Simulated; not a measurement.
# ClH₅N₃V: one molecule under many settings

Aim: run ClH₅N₃V under a spread of inputs, and see what each costs and gives.

The runs use an electronic-structure code, Gaussian basis; the settings change from run to run.

## Step 1: The molecule

The geometry comes from an earlier relaxation with PBE0-D4 in a triple-zeta def2 set; it is a stationary point, not always the lowest conformer.

SMILES `[NH]=[V]([NH2])([NH2])[Cl]`, 10 atoms, charge 0, spin multiplicity 1.

Atoms are counted from 1 here; the program's logs count them from 0.

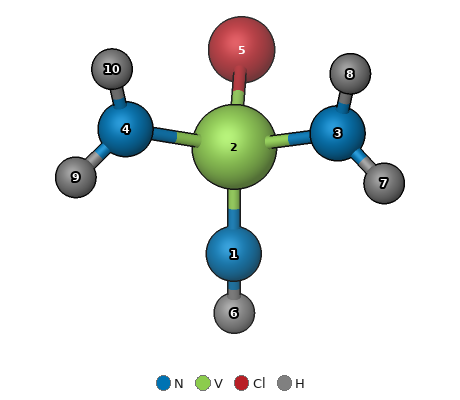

The structure; nitrogen blue, vanadium green, chlorine red, hydrogen grey; atoms are numbered from 1 in the order of the file.

As a file:

```xyz
10

N    -1.5421    0.5272   -0.4128
V    -0.0068    0.0678   -0.4120
N     0.0016   -1.6457    0.2092
N     0.8628    1.2333    0.6868
Cl    0.8855    0.1329   -2.4138
H    -2.4617    0.8480   -0.6874
H    -0.8021   -2.1829    0.4918
H     0.8638   -2.1360    0.4089
H     0.4505    2.0046    1.1863
H     1.8317    1.0997    0.9459
```

## Step 2: B97M-V/def2-TZVPD

Options: a point charge of -1.00 e beside it.

Contents of in.yaml:

```yaml
crystal:
  periodic: [false, false, false]
  atoms:
    - {symbol: N, position_ang: [-1.542084, 0.527223, -0.412805]}
    - {symbol: V, position_ang: [-0.006811, 0.067815, -0.412015]}
    - {symbol: N, position_ang: [0.001624, -1.645664, 0.209227]}
    - {symbol: N, position_ang: [0.862844, 1.233302, 0.686803]}
    - {symbol: Cl, position_ang: [0.885499, 0.132930, -2.413794]}
    - {symbol: H, position_ang: [-2.461743, 0.848001, -0.687399]}
    - {symbol: H, position_ang: [-0.802073, -2.182940, 0.491765]}
    - {symbol: H, position_ang: [0.863771, -2.135995, 0.408864]}
    - {symbol: H, position_ang: [0.450520, 2.004589, 1.186335]}
    - {symbol: H, position_ang: [1.831654, 1.099738, 0.945921]}
basis:
  gaussian: {orbitals: def2-TZVPD, point_charges: [{charge: -1.00, position_ang: [6.181, 0.464, -0.758]}]}
hamiltonian: {xc: {name: B97M-V}}
output: {forces: true}
```

Command:

```sh
dft run in.yaml --threads 4 --pin off --events-out ev --progress --plain --max-ram 10444MiB
```

The log of the run:

```text
Functional definition: B97M-V
  name "B97M-V"
  cite "Mardirossian & Head-Gordon, J. Chem. Phys. 142, 074111 (2015) doi:10.1063/1.4907719"
  cite "Becke, J. Chem. Phys. 107, 8554 (1997) doi:10.1063/1.475007"
  cite "Vydrov & Van Voorhis, J. Chem. Phys. 133, 244103 (2010) doi:10.1063/1.3521275"
  # Of w^i u^j: cxij and so on, Table III.
  parameter cx00 = 1.000
  parameter cx01 = 1.308
  parameter cx02 = 1.901
  parameter cx10 = 0.416
  parameter cx11 = 3.070
  parameter css00 = 1.000
  parameter css02 = -1.855
  parameter css10 = -5.668
  parameter css32 = -20.497
  parameter css42 = -20.364
  parameter cos00 = 1.000
  parameter cos01 = 1.573
  parameter cos03 = -6.298
  parameter cos10 = 2.535
  parameter cos32 = -6.427
  parameter b = 6.0
  parameter c = 0.01
  gx(w, u) = cx00 + cx01*u + cx02*u^2 + (cx10 + cx11*u)*w
  gss(w, u) = css00 + css02*u^2 + css10*w + (css32*w^3 + css42*w^4)*u^2
  gos(w, u) = cos00 + cos01*u + cos03*u^3 + cos10*w + cos32*w^3*u^2
  exchange = spin_sum(e_x_unif_s*gx(b97_w, b97_u_x))
  correlation = spin_sum(e_c_pw_mod_same_spin*gss(b97_w, b97_u_same))
      + integral(e_c_pw_mod_opposite_spin*gos(b97_w_opposite, b97_u_opposite)) + vv10(b, c)
1525 factors; their error is unknown
mean field evaluation 1: about -42732.3899 eV, gradient 1.1e2 eV
mean field evaluation 2: about -42423.1397 eV, gradient 4.6e2 eV
mean field evaluation 4: about -42732.2242 eV, gradient 1.4e2 eV
mean field evaluation 8: about -42757.4017 eV, gradient 3.7e-1 eV
mean field -42757.40192410 eV, -1571.3055387026 hartree, gradient 1.3e-5 eV, S^2 0.000000; 0 other end points of the search recorded, 0 dependent functions left out
the calculation of the forces begins
reference -42757.40202764 eV, -1571.3055425079 hartree; 33, 33 occupied and 217, 217 virtual orbitals, 1525 factors
Total energy: -42757.40202764 eV, -1571.3055425079 hartree
Atom 0 at    -1.542084     0.527223    -0.412805 Å, force    -1.199025     0.334856    -0.013482 eV/Å
Atom 1 at    -0.006811     0.067815    -0.412015 Å, force     0.939496     0.017815    -0.285463 eV/Å
Atom 2 at     0.001624    -1.645664     0.209227 Å, force    -0.037608    -0.518233     0.166358 eV/Å
Atom 3 at     0.862844     1.233302     0.686803 Å, force     0.048809     0.184385     0.226134 eV/Å
Atom 4 at     0.885499     0.132930    -2.413794 Å, force    -0.072922    -0.002925    -0.038324 eV/Å
Atom 5 at    -2.461743     0.848001    -0.687399 Å, force     0.154699    -0.036219     0.020494 eV/Å
Atom 6 at    -0.802073    -2.182940     0.491765 Å, force     0.174566     0.031778    -0.011751 eV/Å
Atom 7 at     0.863771    -2.135995     0.408864 Å, force    -0.100054     0.040089    -0.007528 eV/Å
Atom 8 at     0.450520     2.004589     1.186335 Å, force     0.127410    -0.100884    -0.050690 eV/Å
Atom 9 at     1.831654     1.099738     0.945921 Å, force     0.002666     0.057135    -0.081015 eV/Å
Dipole moment:     0.145963    -0.040815     0.642953 e Å
```

It took 13 s on 4 threads of Intel Xeon Platinum 8488C, shared host; peak memory 0.53 GiB.

Largest force 1.245 eV/Å, dipole 3.17 D.

## Step 3: wB97/pcseg-2

This run has a grid of angular degree 11, finite nuclei, relativity set to none.

Edit in.yaml of step 2 so:

```diff
@@ -14,4 +14,3 @@
 basis:
-  gaussian: {orbitals: def2-TZVPD, point_charges: [{charge: -1.00, position_ang: [6.181, 0.464, -0.758]}]}
-hamiltonian: {xc: {name: B97M-V}}
-output: {forces: true}
+  gaussian: {orbitals: pcseg-2, final_grid: {core_spheres: 5, valence_spheres: 4, degree: 11}, nuclear_model: gaussian}
+hamiltonian: {xc: {name: wB97}, pseudopotentials: {relativity: none}}
```

Same command.

The log of the run:

```text
Functional definition: wB97
  name "wB97"
  cite "Chai & Head-Gordon, J. Chem. Phys. 128, 084106 (2008) doi:10.1063/1.2834918"
  cite "Becke, J. Chem. Phys. 107, 8554 (1997) doi:10.1063/1.475007"
  parameter omega = 0.4/bohr
  parameter cx1 = 1.13116
  parameter cx2 = -2.74915
  parameter cx3 = 12.0900
  parameter cx4 = -5.71642
  parameter css1 = -2.55352
  parameter css2 = 11.8926
  parameter css3 = -26.9452
  parameter css4 = 17.0927
  parameter cos1 = 3.99051
  parameter cos2 = -17.0066
  parameter cos3 = 1.07292
  parameter cos4 = 8.88211
  # The coefficients of nought are those of the uniform gas.
  exchange = spin_sum(e_x_unif_sr(omega)*poly(b97_u_x, 1, cx1, cx2, cx3, cx4)) + exact_x_lr(omega)
  correlation = spin_sum(e_c_pw_same_spin*poly(b97_u_same, 1, css1, css2, css3, css4))
      + integral(e_c_pw_opposite_spin*poly(b97_u_opposite, 1, cos1, cos2, cos3, cos4))
1433 factors; their error is unknown
379 factors; integrals over basis functions are off by at most 5.5e-5 eV
mean field evaluation 1: about -42750.7294 eV, gradient 9.8e1 eV
mean field evaluation 2: about -42577.5233 eV, gradient 3.9e2 eV
mean field evaluation 4: about -42766.9403 eV, gradient 1.7e1 eV
mean field evaluation 8: about -42767.3705 eV, gradient 8.6e-2 eV
mean field evaluation 16: about -42767.3404 eV, gradient 1.2e-3 eV
mean field -42767.34040733 eV, -1571.6707712247 hartree, gradient 1.6e-5 eV, S^2 0.000000; 0 other end points of the search recorded, 0 dependent functions left out
reference -42767.34040076 eV, -1571.6707709833 hartree; 33, 33 occupied and 217, 217 virtual orbitals, 1433 factors
Total energy: -42767.34040076 eV, -1571.6707709833 hartree
```

Wall time 3.3 s (4 threads of Intel Xeon Platinum 8488C, shared host); peak memory 0.51 GiB.

## Step 4: rPW86-PBE/6-31G

This run has multiplicity 3, coordinates scaled by 1.25, D3(BJ) dispersion, relativity set to scalar.

Contents of in.yaml:

```yaml
crystal:
  periodic: [false, false, false]
  atoms:
    - {symbol: N, position_ang: [-1.927605, 0.659029, -0.516006]}
    - {symbol: V, position_ang: [-0.008514, 0.084769, -0.515018]}
    - {symbol: N, position_ang: [0.002030, -2.057080, 0.261534]}
    - {symbol: N, position_ang: [1.078555, 1.541628, 0.858504]}
    - {symbol: Cl, position_ang: [1.106874, 0.166162, -3.017243]}
    - {symbol: H, position_ang: [-3.077179, 1.060002, -0.859249]}
    - {symbol: H, position_ang: [-1.002592, -2.728675, 0.614706]}
    - {symbol: H, position_ang: [1.079714, -2.669994, 0.511080]}
    - {symbol: H, position_ang: [0.563150, 2.505736, 1.482918]}
    - {symbol: H, position_ang: [2.289568, 1.374673, 1.182401]}
basis:
  gaussian: {orbitals: 6-31G}
magnetization: {spin_polarized: true, initial_magnetization: 2}
hamiltonian: {xc: {name: rPW86-PBE}, dispersion: d3bj, pseudopotentials: {relativity: scalar}}
output: {forces: true}
```

Same command.

The log of the run:

```text
Functional definition: rPW86-PBE
  name "rPW86-PBE"
  cite "Murray, Lee & Langreth, J. Chem. Theory Comput. 5, 2754 (2009) doi:10.1021/ct900365q"
  cite "Perdew, Burke & Ernzerhof, Phys. Rev. Lett. 77, 3865 (1996) doi:10.1103/PhysRevLett.77.3865"
  parent pbe
  exchange = rpw86_x
  correlation = pbe_c
1095 factors; integrals over basis functions are off by at most 3.6e-4 eV
mean field evaluation 1: about -42902.5462 eV, gradient 9.2e1 eV
mean field evaluation 2: about -42227.1054 eV, gradient 3.4e2 eV
mean field evaluation 4: about -42919.8954 eV, gradient 7.0e1 eV
mean field evaluation 8: about -42837.3315 eV, gradient 1.8e2 eV
mean field evaluation 16: about -42945.7528 eV, gradient 4.2e0 eV
mean field evaluation 32: about -42946.0023 eV, gradient 1.1e-4 eV
mean field evaluation 64: about -42945.9516 eV, gradient 2.0e0 eV
mean field evaluation 96: about -42944.2760 eV, gradient 8.4e0 eV
mean field evaluation 128: about -42945.8152 eV, gradient 1.8e0 eV
mean field -42946.00231205 eV, -1578.2364751221 hartree, gradient 6.3e-9 eV, S^2 2.414645; 10 other end points of the search recorded, 0 dependent functions left out
the calculation of the forces begins
reference -42946.00248623 eV, -1578.2364815229 hartree; 34, 32 occupied and 45, 47 virtual orbitals, 1095 factors
Total energy: -42946.20006801 eV, -1578.2437425194 hartree
Relativity: scalar
Atom 0 at    -1.927605     0.659029    -0.516006 Å, force     1.023262    -0.111787    -1.168558 eV/Å
Atom 1 at    -0.008514     0.084769    -0.515018 Å, force    -3.800795     1.130748     0.037293 eV/Å
Atom 2 at     0.002030    -2.057080     0.261534 Å, force     0.396984    -1.803149     1.420817 eV/Å
Atom 3 at     1.078555     1.541628     0.858504 Å, force     1.172261     0.790534     1.852088 eV/Å
Atom 4 at     1.106874     0.166162    -3.017243 Å, force    -0.787288    -0.092590     1.977891 eV/Å
Atom 5 at    -3.077179     1.060002    -0.859249 Å, force     4.236193    -1.452373     1.112975 eV/Å
Atom 6 at    -1.002592    -2.728675     0.614706 Å, force     3.859914     2.197426    -1.211403 eV/Å
Atom 7 at     1.079714    -2.669994     0.511080 Å, force    -4.028920     1.752931    -0.876712 eV/Å
Atom 8 at     0.563150     2.505736     1.482918 Å, force     2.172395    -3.444763    -2.146867 eV/Å
Atom 9 at     2.289568     1.374673     1.182401 Å, force    -4.244005     1.033024    -0.997524 eV/Å
Dipole moment:    -0.174487    -0.158897     1.272724 e Å
```

Run time: 24 s. Hardware: 4 threads of Intel Xeon Platinum 8488C, shared host; peak memory 0.51 GiB.

Largest force 4.614 eV/Å, dipole 6.22 D, ⟨S²⟩ 2.415. The spin excess of 0.41 shows a contaminated determinant.

## Step 5: revPBE/aug-cc-pVDZ

Options: coordinates scaled by 1.05.

Contents of in.yaml:

```yaml
crystal:
  periodic: [false, false, false]
  atoms:
    - {symbol: N, position_ang: [-1.619188, 0.553584, -0.433445]}
    - {symbol: V, position_ang: [-0.007151, 0.071206, -0.432615]}
    - {symbol: N, position_ang: [0.001705, -1.727947, 0.219688]}
    - {symbol: N, position_ang: [0.905986, 1.294968, 0.721143]}
    - {symbol: Cl, position_ang: [0.929774, 0.139576, -2.534484]}
    - {symbol: H, position_ang: [-2.584830, 0.890402, -0.721769]}
    - {symbol: H, position_ang: [-0.842177, -2.292087, 0.516353]}
    - {symbol: H, position_ang: [0.906960, -2.242795, 0.429307]}
    - {symbol: H, position_ang: [0.473046, 2.104818, 1.245652]}
    - {symbol: H, position_ang: [1.923237, 1.154725, 0.993217]}
basis:
  gaussian: {orbitals: aug-cc-pVDZ}
hamiltonian: {xc: {name: revPBE}}
output: {forces: true}
```

Same command.

The log of the run:

```text
Functional definition: revPBE
  name "revPBE"
  cite "Zhang & Yang, Phys. Rev. Lett. 80, 890 (1998) doi:10.1103/PhysRevLett.80.890"
  cite "Perdew, Burke & Ernzerhof, Phys. Rev. Lett. 77, 3865 (1996) doi:10.1103/PhysRevLett.77.3865"
  parameter kappa = 1.245
  parameter beta = 0.06672455060314922
  exchange = pbe_x(kappa = kappa, mu = beta*pi^2/3)
  correlation = pbe_c(beta = beta)
1891 factors; their error is unknown
mean field evaluation 1: about -42729.5184 eV, gradient 1.2e2 eV
mean field evaluation 2: about -42375.5948 eV, gradient 4.1e2 eV
mean field evaluation 4: about -42660.1712 eV, gradient 2.8e2 eV
mean field evaluation 8: about -42761.0554 eV, gradient 3.6e-2 eV
mean field -42761.00389147 eV, -1571.4379085622 hartree, gradient 1.9e-5 eV, S^2 0.000000; 0 other end points of the search recorded, 0 dependent functions left out
the calculation of the forces begins
reference -42761.00400636 eV, -1571.4379127843 hartree; 33, 33 occupied and 167, 167 virtual orbitals, 1891 factors
Total energy: -42761.00400636 eV, -1571.4379127843 hartree
Atom 0 at    -1.619188     0.553584    -0.433445 Å, force     0.611210    -0.142963    -0.239270 eV/Å
Atom 1 at    -0.007151     0.071206    -0.432615 Å, force    -0.943568     0.223068     0.356648 eV/Å
Atom 2 at     0.001705    -1.727947     0.219688 Å, force     0.060636    -0.174552     0.132117 eV/Å
Atom 3 at     0.905986     1.294968     0.721143 Å, force     0.132389     0.066229     0.172368 eV/Å
Atom 4 at     0.929774     0.139576    -2.534484 Å, force    -0.322192    -0.032567     0.777472 eV/Å
Atom 5 at    -2.584830     0.890402    -0.721769 Å, force     1.229655    -0.419275     0.308911 eV/Å
Atom 6 at    -0.842177    -2.292087     0.516353 Å, force     1.162384     0.705229    -0.355033 eV/Å
Atom 7 at     0.906960    -2.242795     0.429307 Å, force    -1.225032     0.609656    -0.220632 eV/Å
Atom 8 at     0.473046     2.104818     1.245652 Å, force     0.630081    -1.074650    -0.650124 eV/Å
Atom 9 at     1.923237     1.154725     0.993217 Å, force    -1.335563     0.239826    -0.282458 eV/Å
Dipole moment:    -0.145939    -0.073467     0.706034 e Å
```

It took 3.4 s on 4 threads of Intel Xeon Platinum 8488C, shared host; peak memory 0.51 GiB.

Largest force 1.405 eV/Å, dipole 3.48 D.

## Step 6: RPBE/cc-pVTZ-DK

Set apart from the defaults: a point charge of -1.00 e beside it, D3(BJ) with three-body dispersion, relativity set to scalar, high accuracy.

Contents of in.yaml:

```yaml
crystal:
  periodic: [false, false, false]
  atoms:
    - {symbol: N, position_ang: [-1.542084, 0.527223, -0.412805]}
    - {symbol: V, position_ang: [-0.006811, 0.067815, -0.412015]}
    - {symbol: N, position_ang: [0.001624, -1.645664, 0.209227]}
    - {symbol: N, position_ang: [0.862844, 1.233302, 0.686803]}
    - {symbol: Cl, position_ang: [0.885499, 0.132930, -2.413794]}
    - {symbol: H, position_ang: [-2.461743, 0.848001, -0.687399]}
    - {symbol: H, position_ang: [-0.802073, -2.182940, 0.491765]}
    - {symbol: H, position_ang: [0.863771, -2.135995, 0.408864]}
    - {symbol: H, position_ang: [0.450520, 2.004589, 1.186335]}
    - {symbol: H, position_ang: [1.831654, 1.099738, 0.945921]}
basis:
  gaussian: {orbitals: cc-pVTZ-DK, point_charges: [{charge: -1.00, position_ang: [5.489, 0.944, 0.015]}]}
hamiltonian: {xc: {name: RPBE}, dispersion: d3bjatm, pseudopotentials: {relativity: scalar}}
accuracy: high
output: {forces: true}
```

Launched as before.

The log of the run:

```text
Functional definition: RPBE
  name "RPBE"
  cite "Hammer, Hansen & Nørskov, Phys. Rev. B 59, 7413 (1999) doi:10.1103/PhysRevB.59.7413"
  cite "Perdew, Burke & Ernzerhof, Phys. Rev. Lett. 77, 3865 (1996) doi:10.1103/PhysRevLett.77.3865"
  parameter kappa = 0.804
  parameter beta = 0.06672455060314922
  exchange = rpbe_x(kappa = kappa, mu = beta*pi^2/3)
  correlation = pbe_c(beta = beta)
4678 factors; integrals over basis functions are off by at most 1.0e-8 eV
mean field evaluation 1: about -42922.8438 eV, gradient 1.2e2 eV
mean field evaluation 2: about -42633.3865 eV, gradient 4.0e2 eV
mean field evaluation 4: about -42897.4815 eV, gradient 2.1e2 eV
mean field evaluation 8: about -42951.7776 eV, gradient 4.1e-1 eV
mean field evaluation 16: about -42951.7788 eV, gradient 2.0e-8 eV
mean field -42951.77879126 eV, -1578.4487568174 hartree, gradient 2.0e-8 eV, S^2 0.000000; 0 other end points of the search recorded, 0 dependent functions left out
the calculation of the forces begins
reference -42951.77879878 eV, -1578.4487570939 hartree; 33, 33 occupied and 229, 229 virtual orbitals, 4678 factors
Total energy: -42953.35186156 eV, -1578.5065660849 hartree
Relativity: scalar
Atom 0 at    -1.542084     0.527223    -0.412805 Å, force    -1.493234     0.394546     0.083794 eV/Å
Atom 1 at    -0.006811     0.067815    -0.412015 Å, force     1.544063    -0.018626    -0.255020 eV/Å
Atom 2 at     0.001624    -1.645664     0.209227 Å, force    -0.071941    -0.451360     0.070919 eV/Å
Atom 3 at     0.862844     1.233302     0.686803 Å, force    -0.128982     0.061396     0.062466 eV/Å
Atom 4 at     0.885499     0.132930    -2.413794 Å, force    -0.007904     0.003953    -0.263753 eV/Å
Atom 5 at    -2.461743     0.848001    -0.687399 Å, force    -0.240972     0.105087    -0.084330 eV/Å
Atom 6 at    -0.802073    -2.182940     0.491765 Å, force    -0.228123    -0.163130     0.097993 eV/Å
Atom 7 at     0.863771    -2.135995     0.408864 Å, force     0.317908    -0.101932     0.083224 eV/Å
Atom 8 at     0.450520     2.004589     1.186335 Å, force    -0.118770     0.246279     0.139927 eV/Å
Atom 9 at     1.831654     1.099738     0.945921 Å, force     0.543985    -0.059265    -0.037882 eV/Å
Dipole moment:     0.204286    -0.007930     0.696777 e Å
```

Wall time 29 s (4 threads of Intel Xeon Platinum 8488C, shared host); peak memory 2 GiB.

Largest force 1.565 eV/Å, dipole 3.49 D.

## Step 7: PBE0/pcseg-2

Set apart from the defaults: D3(BJ) dispersion.

Edit in.yaml of step 6 so:

```diff
@@ -14,5 +14,4 @@
 basis:
-  gaussian: {orbitals: cc-pVTZ-DK, point_charges: [{charge: -1.00, position_ang: [5.489, 0.944, 0.015]}]}
-hamiltonian: {xc: {name: RPBE}, dispersion: d3bjatm, pseudopotentials: {relativity: scalar}}
-accuracy: high
+  gaussian: {orbitals: pcseg-2}
+hamiltonian: {xc: {name: PBE0}, dispersion: d3bj}
 output: {forces: true}
```

Launched as before.

The log of the run:

```text
Functional definition: PBE0
  name "PBE0"
  cite "Adamo & Barone, J. Chem. Phys. 110, 6158 (1999) doi:10.1063/1.478522"
  cite "Perdew, Burke & Ernzerhof, Phys. Rev. Lett. 77, 3865 (1996) doi:10.1103/PhysRevLett.77.3865"
  parent pbe
  parameter a = 0.25
  parameter kappa = 0.804
  parameter beta = 0.06672455060314922
  exchange = (1 - a)*pbe_x(kappa = kappa, mu = beta*pi^2/3) + a*exact_x
  correlation = pbe_c(beta = beta)
1532 factors; their error is unknown
mean field evaluation 1: about -42730.9728 eV, gradient 1.1e2 eV
mean field evaluation 2: about -42427.4628 eV, gradient 4.6e2 eV
mean field evaluation 4: about -42747.0400 eV, gradient 6.1e1 eV
mean field evaluation 8: about -42752.6057 eV, gradient 2.2e-1 eV
mean field evaluation 16: about -42752.7625 eV, gradient 4.5e-3 eV
mean field -42752.76253640 eV, -1571.1350443493 hartree, gradient 4.0e-5 eV, S^2 0.000000; 0 other end points of the search recorded, 0 dependent functions left out
the calculation of the forces begins
reference -42752.76256865 eV, -1571.1350455345 hartree; 33, 33 occupied and 217, 217 virtual orbitals, 1532 factors
Total energy: -42752.98419326 eV, -1571.1431900889 hartree
Atom 0 at    -1.542084     0.527223    -0.412805 Å, force    -0.141055     0.046319    -0.024228 eV/Å
Atom 1 at    -0.006811     0.067815    -0.412015 Å, force     0.081679    -0.014754    -0.058353 eV/Å
Atom 2 at     0.001624    -1.645664     0.209227 Å, force     0.007840    -0.108526     0.040709 eV/Å
Atom 3 at     0.862844     1.233302     0.686803 Å, force     0.060903     0.069561     0.070344 eV/Å
Atom 4 at     0.885499     0.132930    -2.413794 Å, force     0.005554     0.001287    -0.017709 eV/Å
Atom 5 at    -2.461743     0.848001    -0.687399 Å, force     0.010463    -0.005414     0.013365 eV/Å
Atom 6 at    -0.802073    -2.182940     0.491765 Å, force     0.028460     0.010659    -0.003987 eV/Å
Atom 7 at     0.863771    -2.135995     0.408864 Å, force    -0.036311     0.011508    -0.005296 eV/Å
Atom 8 at     0.450520     2.004589     1.186335 Å, force     0.018625    -0.022526    -0.009497 eV/Å
Atom 9 at     1.831654     1.099738     0.945921 Å, force    -0.036158     0.011885    -0.005348 eV/Å
Dipole moment:    -0.141545    -0.069546     0.674470 e Å
```

Run time: 6 s. Hardware: 4 threads of Intel Xeon Platinum 8488C, shared host; peak memory 0.8 GiB.

Largest force 0.150 eV/Å, dipole 3.33 D.

[end of part 1 of 2]
